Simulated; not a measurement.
# Single-point calculation, with input and output: In$_{23}$GeSb$_{24}$ (part 1 of 2)

In$_{23}$GeSb$_{24}$ (defect cell, 48 atoms in the cell), computed with DFT PBE, scalar-relativistic, plane waves, PAW, spin-polarised.

The structure derives from a Materials Project entry.

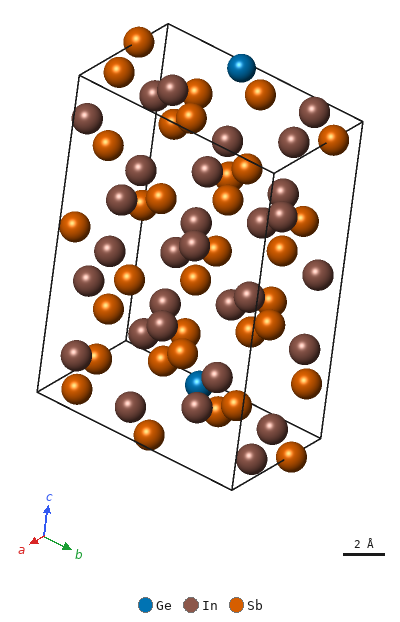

*The structure as given in the input (spheres-only view of the cell of the calculation, seen slightly off an axis).*

## Input file
```yaml
crystal:
  lattice:
    - [0.0, 8.005246, 7.616298]
    - [0.0, -8.005246, 7.616298]
    - [13.875285, 0.0, -7.616298]
  atoms:
    - { symbol: Ge, position: [0.0785127326, 0.4128366598, 0.0001544409] }
    - { symbol: In, position: [0.575269436, 0.9080644675, 4.6698e-05] }
    - { symbol: In, position: [0.4087117422, 0.2434460983, 0.1631738621] }
    - { symbol: In, position: [0.9123729192, 0.7450128918, 0.1674266276] }
    - { symbol: In, position: [0.742699039, 0.0758347727, 0.3322626697] }
    - { symbol: In, position: [0.2418871439, 0.5799279113, 0.3313366444] }
    - { symbol: In, position: [0.0765384083, 0.912561518, 0.5012027559] }
    - { symbol: In, position: [0.5754587344, 0.4113942713, 0.498865765] }
    - { symbol: In, position: [0.4106067017, 0.7436194111, 0.6680443319] }
    - { symbol: In, position: [0.9106135553, 0.2487126437, 0.6688316922] }
    - { symbol: In, position: [0.7449499151, 0.5776317618, 0.8326206976] }
    - { symbol: In, position: [0.24564855, 0.0801739311, 0.8368762185] }
    - { symbol: In, position: [0.6674646936, 0.3276463047, 5.78298e-05] }
    - { symbol: In, position: [0.155995588, 0.8228540171, -1.56616e-05] }
    - { symbol: In, position: [0.9948479438, 0.1636693337, 0.1648315367] }
    - { symbol: In, position: [0.4929945344, 0.6566888177, 0.1669794204] }
    - { symbol: In, position: [0.3298019569, 0.9955304294, 0.3337930291] }
    - { symbol: In, position: [0.8287455663, 0.4921687748, 0.3336292358] }
    - { symbol: In, position: [0.6635890563, 0.8281301049, 0.5011822501] }
    - { symbol: In, position: [0.1626427763, 0.3270484672, 0.4989614499] }
    - { symbol: In, position: [0.9960644722, 0.6617526071, 0.6663082268] }
    - { symbol: In, position: [0.4951722406, 0.1585011473, 0.6664440935] }
    - { symbol: In, position: [0.3258530599, 0.489534668, 0.8331518742] }
    - { symbol: In, position: [0.8303965865, 0.9991540921, 0.8352440192] }
    - { symbol: Sb, position: [0.7611915987, 0.0955837453, -3.0554e-05] }
    - { symbol: Sb, position: [0.2572522219, 0.5911428275, 0.0001478154] }
    - { symbol: Sb, position: [0.0967025229, 0.9350706141, 0.1682041105] }
    - { symbol: Sb, position: [0.598299767, 0.4292604342, 0.1652683993] }
    - { symbol: Sb, position: [0.4310813716, 0.7662557332, 0.3342802639] }
    - { symbol: Sb, position: [0.9304170711, 0.2627457364, 0.3321979314] }
    - { symbol: Sb, position: [0.7633571476, 0.5977784723, 0.5000546886] }
    - { symbol: Sb, position: [0.263314528, 0.0977247273, 0.5000303568] }
    - { symbol: Sb, position: [0.0968239452, 0.4319836744, 0.6657694034] }
    - { symbol: Sb, position: [0.5983134105, 0.9305850148, 0.6680252679] }
    - { symbol: Sb, position: [0.4330950708, 0.2639603275, 0.8348065444] }
    - { symbol: Sb, position: [0.9284413908, 0.7669542775, 0.8318411759] }
    - { symbol: Sb, position: [0.3454431304, 0.007318319, 5.84103e-05] }
    - { symbol: Sb, position: [0.8607867048, 0.5117197263, 2.58266e-05] }
    - { symbol: Sb, position: [0.6801019614, 0.8417096042, 0.1655721389] }
    - { symbol: Sb, position: [0.178531466, 0.3510413261, 0.1594379169] }
    - { symbol: Sb, position: [0.013872554, 0.6808665208, 0.3342155393] }
    - { symbol: Sb, position: [0.5142933543, 0.1811920099, 0.3314298524] }
    - { symbol: Sb, position: [0.3469320375, 0.5146385703, 0.4978914437] }
    - { symbol: Sb, position: [0.8490217162, 0.0167903556, 0.5023208227] }
    - { symbol: Sb, position: [0.6796680386, 0.3466594165, 0.6658418274] }
    - { symbol: Sb, position: [0.1829165437, 0.8497229161, 0.6686001745] }
    - { symbol: Sb, position: [0.019551837, 0.1919857855, 0.8408072166] }
    - { symbol: Sb, position: [0.5144804119, 0.6759733818, 0.8346619811] }
magnetization:
  spin_polarized: true
basis:
  ecutwfc: 420
  fft_grid_basis: typed
kpoints:
  mp_grid: { grid: [1, 1, 1] }
hamiltonian:
  xc: pbe
  pseudopotentials: { kind: paw }
scf:
  occupations: { method: gaussian, width: 0.05 }
  n_extra_bands: 18
output:
  forces: true
  stress: false
  eigenvalues: true
  bader: false
  write_density: false
  volumetric_format: npy
  populations: true
  band_densities:
    - { e_range: [-0.25, 0.25] }
    - { e_range: [-1.2, 0.0] }
    - { e_range: [0.0, 1.2] }
    - { e_range: [-0.62, -0.56] }
    - { e_range: [0.71, 1.11] }
    - { e_range: [-1.15, -0.93] }
  dos:
    e_range: [-30, 8]
    de: 0.02
    method: { smearing: { sigma: 0.03, scheme: gaussian } }
    projected: { site_lists: { Ge: [Ge], In: [In], Sb: [Sb] } }
checkpoint:
  read: start.run
  write: ck
  compress: false
  write_wavefunctions: false
  write_every: 100000
```

Machine: 8 threads of Arm Neoverse N1, 98 GiB of memory available, shared host.

Command:
```bash
dft run input.yaml --threads 8 --pin off --max-ram 16384MiB --backend cpu --events-out ev --progress --plain --runs-dir out
```

## What the program printed
```
Warning: checkpoint.read: spin seed differs: saved de07d8ea97e3…, current 083a080d8c0e…; the loaded state replaces the seed-built initial guess (but the starting_ns of a DFT+U solve that opens without the state's occupation matrices), so the run may converge into the producing seed's basin, or, where the symmetry group that follows from this deck's starting moments and starting_ns does not hold the saved magnetisation, lose that magnetisation at its first build. Where atoms have moved since the state was saved, this difference can also decide whether moments are moved with them. A self-consistent run of this deck without the state starts from its starting moments and, under a DFT+U term, its starting_ns
scf.n_extra_bands = 18 over 337 filled bands (N_el = 673.0): the run solves 355 bands
Engine: dft, aarch64-unknown-linux-gnu
Pseudopotentials: kind: paw
Pseudopotential: Ge, paw, valence charge 14, recommended cutoff 420 eV (normal), Ge.paw
Pseudopotential: In, paw, valence charge 13, recommended cutoff 420 eV (normal), In.paw
Pseudopotential: Sb, paw, valence charge 15, recommended cutoff 420 eV (normal), Sb.paw
Functional definition: PBE
  parameter kappa = 0.804
  parameter beta = 0.06672455060314922
  exchange = pbe_x(kappa = kappa, mu = beta*pi^2/3)
  correlation = pbe_c(beta = beta)
Crystal: 48 atoms, lattice volume = 1691.962 Å³
Basis set: ecut = 420 eV, 33113 PW (Γ), exchange–correlation on 150×150×216 points (8 copies of the dense FFT grid, shifted against one another)
Bands: 355, of which v1, the nominal top of the filled ones, is band 337 counted from 1 (336 counted from 0)
Symmetry: 1 space group operations
Space group: P1 (ITA 1), of the structure as read, at distance tolerance 1.2e-4 Å
k-points: 1
Non-local potential: Ge, projectors of the file, l = 0: 2, l = 1: 2, l = 2: 3, l = 3: 1
Non-local potential: In, projectors of the file, l = 0: 2, l = 1: 2, l = 2: 2, l = 3: 2
Non-local potential: Sb, projectors of the file, l = 0: 2, l = 1: 2, l = 2: 2, l = 3: 2
PAW form: soft (Blöchl's): semilocal exchange-correlation on the pseudo side does not see the compensation charge
PAW one-centre angular grid: Ge, 590 points (default); XC on 64 Gauss nodes
PAW one-centre angular grid: In, 590 points (default); XC on 64 Gauss nodes
PAW one-centre angular grid: Sb, 590 points (default); XC on 64 Gauss nodes
Initial density: read from a saved state, or passed on in memory by an earlier SCF of this step, an earlier step, the calling program or the single point that the run made first
Stability of the state it starts from, as read at its close in the collinear treatment: not read negative (Ritz values of 1 − χ₀K, real part plus size of imaginary part, from 0.28 to 0.74, by its mixing steps under no symmetry); its run was given moments
Initial wavefunctions: pseudopotential atomic-orbital guess
Functional: x = pbe(κ = 0.804, μ = 0.2195149727645171), c = pbe(β = 0.06672455060314922)
iter 1 solved again at ethr=3.80e-7 eV; its pass at ethr=3.10e-3 eV (dr2=2.56e-3 eV) is discarded
SCF iter   1: F=—  HF=-288677.556383 eV  |F-HF|=—  |Δ(HF+E_count)|=         —  Δρ=6.67e-7 (↑6.59e-7 ↓6.67e-7)  dr2=2.22e-8  dr2_m=6.85e-10  M=0.001 μB ∫|m|=0.001 μB  β_m=0.30  ethr=3.80e-7  ⟨swp⟩=3.0  Hψ=4792  notcnv=0
eigensolver tolerance schedule: the retry pair's looser diagonalisation over-reported the residual by 115117.93 of it (diagonalisation noise at an unbounded share of the residual, at the tolerance the schedule requests for it); recorded, not acted on — ethr = c·dr2/N_el stays at c = 1.0e-1
preconditioner: auto → Resta (q_TF=auto, 2.340 Å⁻¹)  ε∞=3.6  [insulator: Δε(μ)=0.179 eV  Ē_g=11.459 eV  σ=0.050 eV  W_gap=0.61  n_scr=362 (ndim 8)  ℏωp=18.6 eV  f_vac=0.103  D(μ)=32.47/eV (n_scr^D=192)  ε∞_Penn≈3.6]
spin=Collinear: Resta preconditioning applied to the charge; magnetization (m = ρ↑ − ρ↓) channel mixes plain (no charge-response kernel on spin).
SCF iter   2: F=—  HF=-288677.557316 eV  |F-HF|=—  |Δ(HF+E_count)|=   9.33e-4  Δρ=2.68e-7 (↑2.68e-7 ↓2.47e-7)  dr2=1.90e-9  dr2_m=5.54e-10  M=0.001 μB ∫|m|=0.001 μB  β_m=0.29  ethr=3.30e-12  ⟨swp⟩=5.0  Hψ=3918  notcnv=0
SCF iter   3: F=-288677.557316 eV  HF=-288677.557316 eV  |F-HF|=5.82e-10  |Δ(HF+E_count)|=  1.16e-10  Δρ=2.22e-7 (↑2.22e-7 ↓1.98e-7)  dr2=7.71e-10  dr2_m=4.76e-10  M=0.001 μB ∫|m|=0.001 μB  ethr=1.00e-12  ⟨swp⟩=1.0  Hψ=1428  notcnv=0
SCF 1 converged in 3 iterations: F = -288677.557316 eV  dr2 = 7.71e-10
  greatest PAW one-centre occupation: 0.998 electrons in one spin orbital (limit 2), on the Ge atom at site 0 (counted from 0), in its partial waves of l = 2
NSCF: frozen V_eff on 1 k-points
SCF converged after 3 iterations
Magnetization: 0.0007 μB (336.5003 up, 336.4997 down)
Absolute magnetization: 0.0008 μB (∫|ρ↑−ρ↓|, with the PAW one-centre terms)
Spin contamination: 0.0000 ħ² per cell (⟨S²⟩ above its minimum at these occupations)
Per-site moments (μB) at R_I (Å): [(4.0060654345723044e-7, 1.110029486401315), (8.044898741483244e-7, 1.1615415583028748), (9.917730393582095e-7, 1.172957210536388), (6.36320494718289e-7, 1.1647593728693981), (4.6626627447602816e-7, 1.1671187718488472), (5.415597361562264e-7, 1.1605692659634068), (1.0059133479801855e-6, 1.1631320604083357), (1.0056497179049437e-6, 1.1631037740441412), (4.6849187066699275e-7, 1.167133670371258), (5.43289718376536e-7, 1.1604499125904053), (6.382224188670421e-7, 1.1647977099049625), (9.986171512779968e-7, 1.1729354042210414), (9.208262334928465e-7, 1.1601786392037052), (1.2450391693246453e-6, 1.173598170632699), (1.0047140929828316e-6, 1.1654285978346337), (5.547932944113914e-7, 1.1620841901245604), (1.0699514182435852e-6, 1.1637930895155721), (1.2836755058904998e-6, 1.163157181404094), (9.609825748527082e-7, 1.1635279232884785), (9.5377036802709e-7, 1.1634330558840609), (1.0690455863881738e-6, 1.1637012758376883), (1.2821697263917448e-6, 1.1630864473803406), (5.537837881901225e-7, 1.1619058157943478), (9.966138054007653e-7, 1.1654884523304636), (1.4131255065772227e-5, 1.1601786392037052), (1.4050620453015935e-5, 1.1217602546107999), (1.6084268180144667e-5, 1.1654285978346337), (1.5908997206669444e-5, 1.1620841901245604), (1.4600967403092584e-5, 1.1637930895155721), (1.4432420817213355e-5, 1.163157181404094), (1.6005481945830595e-5, 1.1635279232884785), (1.6003682760250025e-5, 1.1634330558840609), (1.4589689547636713e-5, 1.1637012758376883), (1.4437262418901558e-5, 1.1630864473803406), (1.5882713736591887e-5, 1.1619058157943478), (1.6103099051588327e-5, 1.1654884523304636), (1.5058949908107877e-5, 1.1615415583028748), (1.3666771443014616e-5, 1.110029486401315), (1.3223796557952997e-5, 1.1647593728693981), (1.0425931667840447e-5, 1.1230806118295598), (1.4303029567252482e-5, 1.1605692659634068), (1.4262071500037555e-5, 1.1671187718488472), (1.175213486228161e-5, 1.1631037740441412), (1.1741587849039826e-5, 1.1631320604083357), (1.4299248263082797e-5, 1.1604499125904053), (1.4236084149023443e-5, 1.167133670371258), (1.0377445830910662e-5, 1.1228640625320314), (1.3242104993571545e-5, 1.1647977099049625)]
Free energy (F): -288677.557316 eV
Harris-Foulkes:  -288677.557316 eV  (|F-HF|=5.82e-10)
Internal energy: -288677.516733 eV  (E = F + TS)
E sigma→0 (E₀):  -288677.537024 eV
Entropy (-TS):   -0.040582 eV (-0.845 meV/atom)
Fermi energy:    6.950539 eV
--- Per-component energies (eV) ---
  E_band       = -6640.493959
  E_kinetic    = 10665.599607
  E_local      = -79499.819068  (includes V_loc(G=0)·N_el)
  E_nonlocal   = 17561.889510
  E_hartree    = 34233.944238
  E_xc         = -8343.462434
  E_vxc        = -4649.298506  (∫ρ·V_xc dr)
  E_paw        = -207405.611456  (= ΣΔE_a)
  E_vpaw       = -19186.750749  (= ΣTr[D̂ρ^β])
  E_aug_tail   = 0.000868  (compensation charges beyond the density's cutoff)
  E_ewald      = -55890.058000
  E_smearing   = -0.040582  (= −TS)
  E_closure    = 0.000000  (closes the sum)
  Σ components = -288677.557316   (vs F -288677.557316, Δ=0.00e0)
```

Run time: the run behind this (48 atoms in its input, 3 SCF iterations) took 74 s (wall time) on 8 threads of Arm Neoverse N1. The machine was shared with other jobs. The program was a development build.
